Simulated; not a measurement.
## O_Br (−1) in a 64-atom cell of KBr (Fm-3m)

How does the lattice of KBr (Fm-3m) respond to O_Br at charge −1, and which states lie at the filling edge? The model is a cell of 64 host atoms with 1 Br taken out and 1 O put in.

Method: plane-wave PAW DFT, PBE; relaxation and single points of a defect supercell at fixed charge in a uniform background.

### Step 1. Set-up

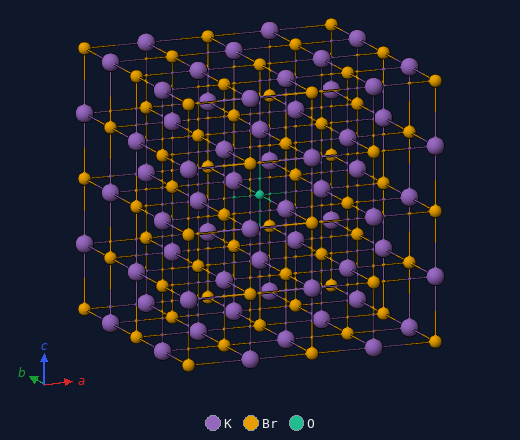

The starting structure, seen slightly off an axis (potassium purple, bromine orange, oxygen teal). Some periodic images of atoms are drawn too.

The cell holds 64 atoms: 32 K, 31 Br and 1 O. Cell: a = 13.402 Å, b = 13.402 Å, c = 13.402 Å, α = 90.0°, β = 90.0°, γ = 90.0°. It derives from KBr (space group Fm-3m). Nearest the centre at fractional (0.250, 0.500, 0.500): O31 at 0.00 Å, K28 at 3.35 Å, K27 at 3.35 Å, K12 at 3.35 Å, K19 at 3.35 Å, K25 at 3.35 Å, K57 at 3.35 Å, Br24 at 4.74 Å. The cell carries charge −1.

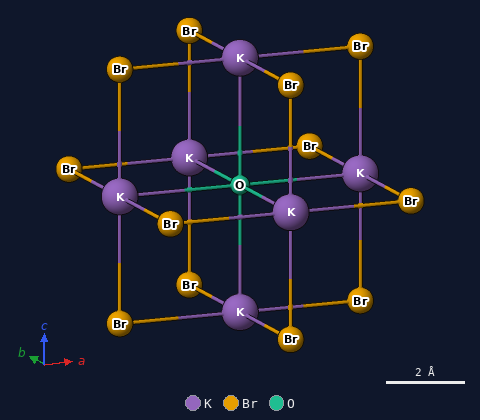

The atoms within 5 Å of the centre.

Structure file:

```xyz
64
Lattice="13.4017 0.0000 0.0000 0.0000 13.4017 0.0000 0.0000 0.0000 13.4017" Properties=species:S:1:pos:R:3 pbc="T T T"
K     0.0000    0.0000    0.0000
K     0.0000    3.3504    3.3504
K     3.3504    0.0000    3.3504
K     3.3504    3.3504    0.0000
Br    0.0000    0.0000    3.3504
Br    0.0000    3.3504    0.0000
Br    3.3504    0.0000    0.0000
Br    3.3504    3.3504    3.3504
K     0.0000    0.0000    6.7009
K     0.0000    3.3504   10.0513
K     3.3504    0.0000   10.0513
K     3.3504    3.3504    6.7009
Br    0.0000    0.0000   10.0513
Br    0.0000    3.3504    6.7009
Br    3.3504    0.0000    6.7009
Br    3.3504    3.3504   10.0513
K     0.0000    6.7009    0.0000
K     0.0000   10.0513    3.3504
K     3.3504    6.7009    3.3504
K     3.3504   10.0513    0.0000
Br    0.0000    6.7009    3.3504
Br    0.0000   10.0513    0.0000
Br    3.3504    6.7009    0.0000
Br    3.3504   10.0513    3.3504
K     0.0000    6.7009    6.7009
K     0.0000   10.0513   10.0513
K     3.3504    6.7009   10.0513
K     3.3504   10.0513    6.7009
Br    0.0000    6.7009   10.0513
Br    0.0000   10.0513    6.7009
O     3.3504    6.7009    6.7009
Br    3.3504   10.0513   10.0513
K     6.7009    0.0000    0.0000
K     6.7009    3.3504    3.3504
K    10.0513    0.0000    3.3504
K    10.0513    3.3504    0.0000
Br    6.7009    0.0000    3.3504
Br    6.7009    3.3504    0.0000
Br   10.0513    0.0000    0.0000
Br   10.0513    3.3504    3.3504
K     6.7009    0.0000    6.7009
K     6.7009    3.3504   10.0513
K    10.0513    0.0000   10.0513
K    10.0513    3.3504    6.7009
Br    6.7009    0.0000   10.0513
Br    6.7009    3.3504    6.7009
Br   10.0513    0.0000    6.7009
Br   10.0513    3.3504   10.0513
K     6.7009    6.7009    0.0000
K     6.7009   10.0513    3.3504
K    10.0513    6.7009    3.3504
K    10.0513   10.0513    0.0000
Br    6.7009    6.7009    3.3504
Br    6.7009   10.0513    0.0000
Br   10.0513    6.7009    0.0000
Br   10.0513   10.0513    3.3504
K     6.7009    6.7009    6.7009
K     6.7009   10.0513   10.0513
K    10.0513    6.7009   10.0513
K    10.0513   10.0513    6.7009
Br    6.7009    6.7009   10.0513
Br    6.7009   10.0513    6.7009
Br   10.0513    6.7009    6.7009
Br   10.0513   10.0513   10.0513
```

Screening for the image-charge correction: ε∞ = 2.50, ε0 = 5.66, computed on the host (DFPT, PBE).

The cell's shortest repeat is 13.4 Å.

### Step 2. Relaxation, PBE

Random displacements of about 0.03 Å break the site symmetry at the start, so that the relaxation can reach a distorted minimum if there is one. Forces are taken at the zone centre alone. The cell holds 1 electron more than the neutral one, with a uniform background that keeps it neutral on the whole.

Contents of qm1.relax_smeared/input.yaml:

```yaml
crystal:
  lattice:
    - [6.70085131, 0.0, 0.0]
    - [0.0, 6.70085131, 0.0]
    - [0.0, 0.0, 6.70085131]
  atoms:
    - { symbol: K, position: [0.0, 0.0, 0.0] }
    - { symbol: K, position: [0.0, 0.5, 0.5] }
    - { symbol: K, position: [0.5, 0.0, 0.5] }
    - { symbol: K, position: [0.5, 0.5, 0.0] }
    - { symbol: Br, position: [0.0, 0.0, 0.5] }
    - { symbol: Br, position: [0.0, 0.5, 0.0] }
    - { symbol: Br, position: [0.5, 0.0, 0.0] }
    - { symbol: Br, position: [0.5, 0.5, 0.5] }
  supercell: [2, 2, 2]
  defects: [{ substitution: { at: 30, symbol: O } }]
total_charge: -1
basis:
  ecutwfc: 420
  xc_grid: 2
hamiltonian:
  xc: pbe
  pseudopotentials: { kind: paw, paw: { folder: soft_1 } }
kpoints:
  mp_grid: { grid: [1, 1, 1] }
scf:
  occupations: { method: fermi_dirac, width: 0.01 }
  max_iter: 60
output:
  forces: true
  charged_corrections: { epsilon: 2.5, static_epsilon: 5.66 }
relax:
  f_tol: 0.008
  max_steps: 80
  random_displacement: { amplitude: 0.03, seed: 5 }
checkpoint:
  write: "../qm1.relax_smeared.run"
  compress: false
  write_wavefunctions: true
  write_every: 100000
```

Command:

```bash
$ dft run input.yaml --threads 4 --pin off --max-ram 7536MiB --backend cpu --events-out ev --progress --plain --runs-dir out
```

Numbers of over 12 decimals in the logs are rounded to 6 here.

Output:

```text
[... repeated set-up lines and file paths are left out, and long positions are rounded to six places ...]
Engine: dft, aarch64-unknown-linux-gnu
Pseudopotentials: kind: paw
Pseudopotential: K, paw, valence charge 9, recommended cutoff 420 eV (normal), soft_1/K.paw
Pseudopotential: Br, paw, valence charge 7, recommended cutoff 420 eV (normal), soft_1/Br.paw
Pseudopotential: O, paw, valence charge 6, recommended cutoff 420 eV (normal), soft_1/O.paw
Functional definition: PBE
  parameter kappa = 0.804
  parameter beta = 0.066725
  exchange = pbe_x(kappa = kappa, mu = beta*pi^2/3)
  correlation = pbe_c(beta = beta)
Crystal: 64 atoms, lattice volume = 2407.021 Å³
Basis set: ecut = 420 eV, 47089 PW (Γ), exchange–correlation on 180×180×180 points (8 copies of the dense FFT grid, shifted against one another)
Bands: 320, of which v1, the nominal top of the filled ones, is band 256 counted from 1 (255 counted from 0)
Symmetry: 1 space group operations
k-points: 1
Non-local potential: K, projectors of the file, l = 0: 3, l = 1: 2, l = 2: 2
Non-local potential: Br, projectors of the file, l = 0: 2, l = 1: 2, l = 2: 2
Non-local potential: O, projectors of the file, l = 0: 2, l = 1: 2, l = 2: 1
PAW form: soft (Blöchl's): semilocal exchange-correlation on the pseudo side does not see the compensation charge
PAW one-centre angular grid: K, 110 points (default); XC on 64 Gauss nodes
PAW one-centre angular grid: Br, 110 points (default); XC on 64 Gauss nodes
PAW one-centre angular grid: O, 110 points (default); XC on 64 Gauss nodes
Initial density: superposition of atomic densities (chi_scale 0.1, normalization cell, long waves kept (reshape's long-wave potential 0.08 eV rms))
Initial wavefunctions: pseudopotential atomic-orbital guess
Functional: x = pbe(κ = 0.804, μ = 0.219515), c = pbe(β = 0.066725)
SCF iter   1: F=—  HF=-136179.711680 eV  |F-HF|=—  |Δ(HF+E_count)|=         —  Δρ=3.69e-2  dr2=5.10e1  ethr=3.10e-3  ⟨swp⟩=6.0  Hψ=1217  notcnv=0  defer=25
preconditioner: auto → Resta (q_TF=auto, 2.108 Å⁻¹)  ε∞=3.9  [insulator: Δε(μ)=0.133 eV  Ē_g=6.201 eV  σ=0.010 eV  W_gap=1.00  n_scr=388 (ndim 8)  ℏωp=10.5 eV  f_vac=0.000  D(μ)=0.68/eV (n_scr^D=0)  ε∞_Penn≈3.9]
SCF iter   2: F=—  HF=-136162.838682 eV  |F-HF|=—  |Δ(HF+E_count)|=    1.69e1  Δρ=1.37e-2  dr2=1.01e1  ethr=3.10e-3  ⟨swp⟩=3.0  Hψ=643  notcnv=0  defer=54
SCF iter   3: F=—  HF=-136158.891771 eV  |F-HF|=—  |Δ(HF+E_count)|=    3.95e0  Δρ=4.51e-3  dr2=7.57e-1  ethr=1.97e-3  ⟨swp⟩=3.0  Hψ=536  notcnv=0  defer=54
SCF iter   4: F=—  HF=-136159.205127 eV  |F-HF|=—  |Δ(HF+E_count)|=   3.13e-1  Δρ=1.90e-2  dr2=2.35e1  ethr=1.48e-4  ⟨swp⟩=4.0  Hψ=573  notcnv=0  defer=54
SCF iter   5: F=—  HF=-136158.910380 eV  |F-HF|=—  |Δ(HF+E_count)|=   2.95e-1  Δρ=2.89e-3  dr2=2.05e-1  ethr=1.48e-4  ⟨swp⟩=2.0  Hψ=369  notcnv=0  defer=54
SCF iter   6: F=—  HF=-136158.953547 eV  |F-HF|=—  |Δ(HF+E_count)|=   4.32e-2  Δρ=1.32e-2  dr2=1.14e1  ethr=3.99e-5  ⟨swp⟩=2.0  Hψ=475  notcnv=0  defer=54  recentre
SCF iter   7: F=—  HF=-136158.943914 eV  |F-HF|=—  |Δ(HF+E_count)|=   9.63e-3  Δρ=7.40e-3  dr2=1.81e0  ethr=3.99e-5  ⟨swp⟩=2.0  Hψ=363  notcnv=0  defer=54
SCF iter   8: F=—  HF=-136158.946992 eV  |F-HF|=—  |Δ(HF+E_count)|=   3.08e-3  Δρ=2.15e-3  dr2=1.57e-1  ethr=3.99e-5  ⟨swp⟩=2.0  Hψ=373  notcnv=0  defer=54
SCF iter   9: F=—  HF=-136158.946528 eV  |F-HF|=—  |Δ(HF+E_count)|=   4.64e-4  Δρ=1.91e-3  dr2=1.62e-1  ethr=3.07e-5  ⟨swp⟩=1.0  Hψ=368  notcnv=0  defer=54
SCF iter  10: F=—  HF=-136158.943351 eV  |F-HF|=—  |Δ(HF+E_count)|=   3.18e-3  Δρ=1.51e-3  dr2=1.39e-1  ethr=3.07e-5  ⟨swp⟩=2.0  Hψ=363  notcnv=0  defer=54
SCF iter  11: F=—  HF=-136158.940388 eV  |F-HF|=—  |Δ(HF+E_count)|=   2.96e-3  Δρ=1.38e-3  dr2=1.18e-1  ethr=2.72e-5  ⟨swp⟩=1.0  Hψ=266  notcnv=0  defer=54
SCF iter  12: F=—  HF=-136158.936720 eV  |F-HF|=—  |Δ(HF+E_count)|=   3.67e-3  Δρ=1.13e-3  dr2=7.98e-2  ethr=2.31e-5  ⟨swp⟩=1.0  Hψ=266  notcnv=0  defer=54
SCF iter  13: F=—  HF=-136158.939905 eV  |F-HF|=—  |Δ(HF+E_count)|=   3.18e-3  Δρ=4.38e-3  dr2=1.21e0  ethr=1.56e-5  ⟨swp⟩=2.0  Hψ=269  notcnv=0  defer=54  recentre
SCF iter  14: F=—  HF=-136158.934450 eV  |F-HF|=—  |Δ(HF+E_count)|=   5.45e-3  Δρ=7.01e-4  dr2=3.03e-2  ethr=1.56e-5  ⟨swp⟩=1.0  Hψ=368  notcnv=0  defer=54
SCF iter  15: F=—  HF=-136158.936225 eV  |F-HF|=—  |Δ(HF+E_count)|=   1.77e-3  Δρ=2.42e-3  dr2=3.64e-1  ethr=5.92e-6  ⟨swp⟩=2.0  Hψ=269  notcnv=0  defer=54  recentre
SCF iter  16: F=—  HF=-136158.936070 eV  |F-HF|=—  |Δ(HF+E_count)|=   1.55e-4  Δρ=2.32e-3  dr2=3.35e-1  ethr=5.92e-6  ⟨swp⟩=1.0  Hψ=266  notcnv=0  defer=54
SCF iter  17: F=—  HF=-136158.935009 eV  |F-HF|=—  |Δ(HF+E_count)|=   1.06e-3  Δρ=1.55e-3  dr2=1.55e-1  ethr=5.92e-6  ⟨swp⟩=1.0  Hψ=266  notcnv=0  defer=54
SCF iter  18: F=—  HF=-136158.934711 eV  |F-HF|=—  |Δ(HF+E_count)|=   2.98e-4  Δρ=8.01e-4  dr2=3.98e-2  ethr=5.92e-6  ⟨swp⟩=2.0  Hψ=269  notcnv=0  defer=54
SCF iter  19: F=—  HF=-136158.933875 eV  |F-HF|=—  |Δ(HF+E_count)|=   8.36e-4  Δρ=3.77e-4  dr2=8.49e-3  ethr=5.92e-6  ⟨swp⟩=1.0  Hψ=266  notcnv=0  defer=54
SCF iter  20: F=—  HF=-136158.933697 eV  |F-HF|=—  |Δ(HF+E_count)|=   1.78e-4  Δρ=4.72e-5  dr2=1.54e-4  ethr=1.66e-6  ⟨swp⟩=1.0  Hψ=266  notcnv=0  defer=54
SCF iter  21: F=—  HF=-136158.933681 eV  |F-HF|=—  |Δ(HF+E_count)|=   1.59e-5  Δρ=1.56e-5  dr2=6.95e-6  ethr=3.01e-8  ⟨swp⟩=2.0  Hψ=491  notcnv=0  defer=54
SCF iter  22: F=—  HF=-136158.933682 eV  |F-HF|=—  |Δ(HF+E_count)|=   1.05e-6  Δρ=1.22e-5  dr2=5.69e-6  ethr=1.36e-9  ⟨swp⟩=2.0  Hψ=267  notcnv=0  defer=54
SCF iter  23: F=-136158.933682 eV  HF=-136158.933683 eV  |F-HF|=7.90e-7  |Δ(HF+E_count)|=   8.74e-7  Δρ=5.13e-6  dr2=1.06e-6  ethr=3.13e-10  ⟨swp⟩=2.0  Hψ=817  notcnv=0
SCF 1 converged in 23 iterations: F = -136158.933682 eV  dr2 = 1.06e-6
  greatest PAW one-centre occupation: 0.987 electrons in one spin orbital (limit 2), on the K atom at site 49 (counted from 0), in its partial waves of l = 0
relax step   1: F+E_penalty+E_count = -136158.93368201 eV  Δ(F+E_penalty+E_count) = +0.000e0 eV  max|allowed force component| = 7.712e-1 eV/Å  Δτ_max = 0.0000 Å  (23 SCF iters, dr2 threshold 1.60e-6 eV, accepted)
[... the SCF cycles and remarks between the steps are left out from here to the last step ...]
relax step   2: F+E_penalty+E_count = -136159.82987436 eV  Δ(F+E_penalty+E_count) = -8.962e-1 eV  max|allowed force component| = 6.211e-1 eV/Å  Δτ_max = 0.1961 Å  (7 SCF iters, dr2 threshold 3.72e-5 eV, accepted)
relax step   3: F+E_penalty+E_count = -136160.43599063 eV  Δ(F+E_penalty+E_count) = -6.061e-1 eV  max|allowed force component| = 3.977e-1 eV/Å  Δτ_max = 0.1939 Å  (6 SCF iters, dr2 threshold 2.41e-5 eV, accepted)
relax step   4: F+E_penalty+E_count = -136160.74230909 eV  Δ(F+E_penalty+E_count) = -3.063e-1 eV  max|allowed force component| = 9.477e-2 eV/Å  Δτ_max = 0.1958 Å  (6 SCF iters, dr2 threshold 6.49e-5 eV, accepted)
relax step   5: F+E_penalty+E_count = -136160.75752020 eV  Δ(F+E_penalty+E_count) = -1.521e-2 eV  max|allowed force component| = 3.527e-2 eV/Å  Δτ_max = 0.0660 Å  (7 SCF iters, dr2 threshold 5.61e-7 eV, accepted)
relax step   6: F+E_penalty+E_count = -136160.76007775 eV  Δ(F+E_penalty+E_count) = -2.558e-3 eV  max|allowed force component| = 8.316e-3 eV/Å  Δτ_max = 0.0216 Å  (7 SCF iters, accepted)
SCF iter   1: F=—  HF=-136160.760560 eV  |F-HF|=—  |Δ(HF+E_count)|=         —  Δρ=1.16e-4  dr2=4.79e-4  ethr=1.71e-6  ⟨swp⟩=5.0  Hψ=628  notcnv=0  defer=57
SCF iter   2: F=—  HF=-136160.760437 eV  |F-HF|=—  |Δ(HF+E_count)|=   1.23e-4  Δρ=4.11e-5  dr2=4.71e-5  ethr=9.36e-8  ⟨swp⟩=2.0  Hψ=529  notcnv=0  defer=57
SCF iter   3: F=—  HF=-136160.760357 eV  |F-HF|=—  |Δ(HF+E_count)|=   8.09e-5  Δρ=1.52e-5  dr2=5.23e-6  ethr=9.19e-9  ⟨swp⟩=2.0  Hψ=519  notcnv=0  defer=57
SCF iter   4: F=—  HF=-136160.760359 eV  |F-HF|=—  |Δ(HF+E_count)|=   2.56e-6  Δρ=1.99e-5  dr2=9.60e-6  ethr=1.02e-9  ⟨swp⟩=3.0  Hψ=465  notcnv=0  defer=57
SCF iter   5: F=—  HF=-136160.760358 eV  |F-HF|=—  |Δ(HF+E_count)|=   1.49e-6  Δρ=3.12e-6  dr2=2.84e-7  ethr=1.02e-9  ⟨swp⟩=3.0  Hψ=465  notcnv=0  defer=57
SCF iter   6: F=-136160.760358 eV  HF=-136160.760358 eV  |F-HF|=1.80e-8  |Δ(HF+E_count)|=   1.55e-8  Δρ=8.47e-7  dr2=2.23e-8  ethr=1.25e-11  ⟨swp⟩=4.0  Hψ=1026  notcnv=0
SCF 7 converged in 6 iterations: F = -136160.760358 eV  dr2 = 2.23e-8
relax step   7: F+E_penalty+E_count = -136160.76035770 eV  Δ(F+E_penalty+E_count) = -2.800e-4 eV  max|allowed force component| = 1.001e-3 eV/Å  Δτ_max = 0.0098 Å  (6 SCF iters, accepted)
NSCF: frozen V_eff on 1 k-points
the band table was solved once a step of the walk had ended and its energy, with any forces and stress, was formed, with the checks that follow a solve (1416 applications of the Hamiltonian). They found nothing against the state; [...]
SCF converged after 6 iterations
Free energy (F): -136160.760358 eV
Harris-Foulkes:  -136160.760358 eV  (|F-HF|=1.80e-8)
Internal energy: -136160.760358 eV  (E = F + TS)
E sigma→0 (E₀):  -136160.760358 eV
Fermi energy:    4.072315 eV
--- Per-component energies (eV) ---
  E_band       = -4457.610405
  E_kinetic    = 12424.988775
  E_local      = -27535.753546  (includes V_loc(G=0)·N_el)
  E_nonlocal   = 2047.676326
  E_hartree    = 9269.450972
  E_xc         = -10540.134869
  E_vxc        = -8796.569522  (∫ρ·V_xc dr)
  E_paw        = -96908.119047  (= ΣΔE_a)
  E_vpaw       = -1136.854853  (= ΣTr[D̂ρ^β])
  E_aug_tail   = 0.000552  (compensation charges beyond the density's cutoff)
  E_ewald      = -24918.869519
  E_smearing   = -0.000000  (= −TS)
  E_closure    = -0.000000  (closes the sum)
  E_deformation_potential = -8.895841  (in the stress; not in F)
  Σ components = -136160.760358   (vs F -136160.760358, Δ=0.00e0)
--- Forces (eV/Å), atoms counted from 1 ---
  atom   1  K     -0.00023701     0.00009820    -0.00021897
  atom   2  K     -0.00020772    -0.00030280    -0.00042254
  [... 9 atoms left out ...]
  atom  12  K      0.00012699    -0.00040351    -0.00021605
  [... 1 atom left out ...]
  atom  14  Br     0.00015567     0.00057876    -0.00001465
  [... 4 atoms left out ...]
  atom  19  K      0.00000999    -0.00008160    -0.00015150
  [... 4 atoms left out ...]
  atom  24  Br    -0.00001401    -0.00031154     0.00062099
  atom  25  K     -0.00018190     0.00019348     0.00000314
  [... 1 atom left out ...]
  atom  27  K     -0.00002807    -0.00003231     0.00027038
  atom  28  K      0.00015814     0.00020819     0.00002398
  [... 1 atom left out ...]
  atom  30  Br     0.00040881    -0.00024817     0.00002279
  atom  31  O      0.00029136    -0.00000348    -0.00030695
  [... 25 atoms left out ...]
  atom  57  K      0.00046694     0.00003910    -0.00004329
  [... 7 atoms left out ...]
  max |Σ_I F_I| component: 2.69e-5 eV/Å
--- Charged-cell corrections in eV (Makov–Payne, q = -1.000 e, ε = 5.660) ---
  F (periodic)     = -136160.760358  (uncorrected; the corrections below are reported, never added to it)
  E_corr1          = +0.269309  (monopole, q²α_M/2εL)
  F Makov-Payne    = -136160.491049  (F + E_corr1; no measured alignment; for a localised charge, not one spread in a band: unchecked)
  no potential alignment in this run, which stands beside a crystal: run the host's input off dft write-host-input, and read the two finished runs by dft place-levels (neither reads a slab, a wire or a sheet, whose cell leaves a vacuum)
--- Band table (eV) ---
  k-point 0: bands = ["-27.2934", "-27.2920", "-27.2919", "-27.2919", [... 312 left out ...] "8.4486", "8.4486", "8.6602", "8.6602"]
--- Relaxed structure (7 steps of the walk, 7 accepted, 0 SCFs on fresh bases) ---
  F+E_penalty+E_count = -136160.76035770 eV   max|allowed force component| = 1.001e-3 eV/Å
  atoms:
    - { symbol: K, position: [0.001311, 1.4188281457879749e-5, -0.000231] }
    - { symbol: K, position: [0.001231, 0.251171, 0.250922] }
    [... 9 atoms left out ...]
    - { symbol: K, position: [0.250052, 0.296226, 0.499758] }
    [... 1 atom left out ...]
    - { symbol: Br, position: [0.000610, 0.250442, 0.499766] }
    [... 4 atoms left out ...]
    - { symbol: K, position: [0.250048, 0.500042, 0.295765] }
    [... 4 atoms left out ...]
    - { symbol: Br, position: [0.250071, 0.749566, 0.250230] }
    - { symbol: K, position: [0.046116, 0.500017, 0.499741] }
    [... 1 atom left out ...]
    - { symbol: K, position: [0.250056, 0.500055, 0.703524] }
    - { symbol: K, position: [0.250034, 0.703969, 0.499727] }
    [... 1 atom left out ...]
    - { symbol: Br, position: [0.000533, 0.749526, 0.499755] }
    - { symbol: O, position: [0.250034, 0.500040, 0.499756] }
    [... 25 atoms left out ...]
    - { symbol: K, position: [0.453852, 0.500043, 0.499740] }
    [... 7 atoms left out ...]
```

The job ended after 1.7 min (4 threads of Arm Neoverse V2, shared host; peak memory 2.4 GiB).

Relaxation path:

```tsv
step	energy less that of the first step (eV)	largest force component (eV/Å)
1	0.0000	0.7712
2	-0.8962	0.6211
3	-1.5023	0.3977
4	-1.8086	0.0948
5	-1.8238	0.0353
6	-1.8264	0.0083
7	-1.8267	0.0010
```

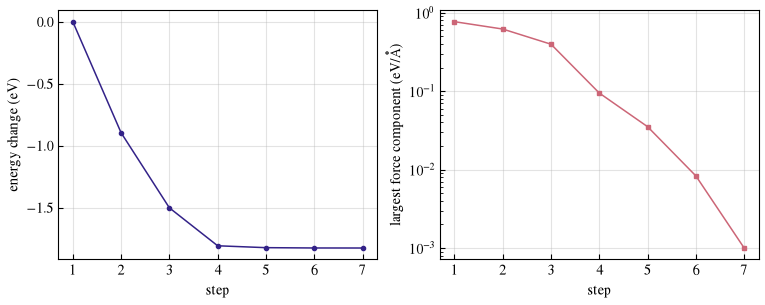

Energy and largest force along the relaxation.

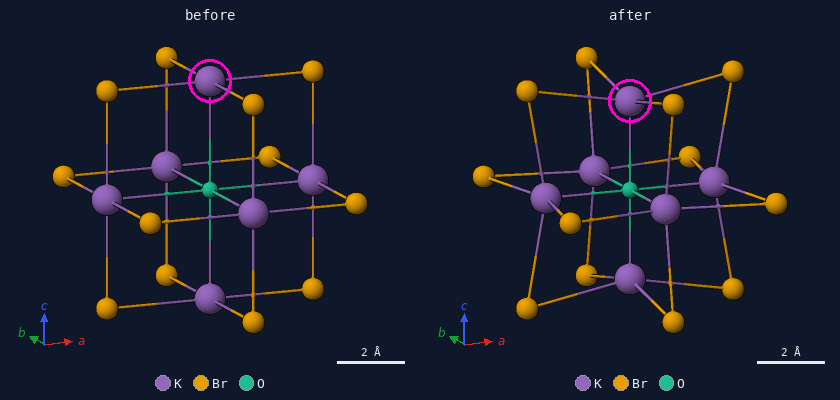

Before and after: the atoms that start within 5 Å of the centre. K27, which moves most, is ringed if it is among them.

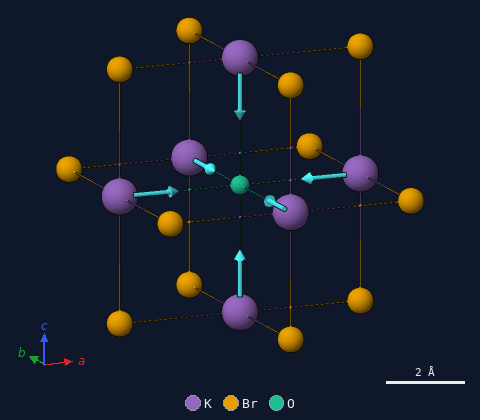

Displacements in the relaxation from the typed sites near the centre, exaggerated, the mean shift taken out; the longest in the cell stands for 0.62 Å.

The atoms that moved most (Å, from the sites as typed, ahead of the random displacement, the mean shift of all atoms taken out):

```tsv
atom	dx	dy	dz	length
K27	0.000	0.000	-0.620	0.620
K57	-0.620	0.000	0.000	0.620
K12	0.000	0.619	0.000	0.619
K28	-0.001	-0.617	-0.001	0.617
K25	0.617	0.000	0.000	0.617
K19	0.000	0.000	0.616	0.616
K4	0.000	0.072	0.001	0.072
K3	0.000	0.000	0.072	0.072
```

The largest force component ends at 0.0010 eV/Å, within the tolerance of 0.008 eV/Å. The energy fell by 1.83 eV, counted from the randomly displaced start.

Neighbours of O31 at the end:

```tsv
atom	distance (Å)
K27	2.731
K12	2.731
K57	2.731
K25	2.733
K28	2.733
K19	2.734
Br30	4.729
Br29	4.729
Br32	4.729
Br21	4.729
Br14	4.729
Br8	4.729
Br16	4.729
Br24	4.729
Br62	4.729
Br53	4.729
```

(Part 1 of 2 ends here.)

[Logs are printed without paths, hosts, clocks, repeated set-up lines and the standing remarks that a program may print on its own settings, such as how far it seeks lower states.]

[Hosts, paths, dates, database ids (printed as entryN), source tags and the programs' standing remarks are cut or masked in the printed files.]

[A defect's name tells the site on which it was built; relaxed atoms can leave that site.]

[For some hosts the program warned that the k-mesh of the response run may be too coarse for force constants and the static dielectric constant; such warnings are not shown here.]
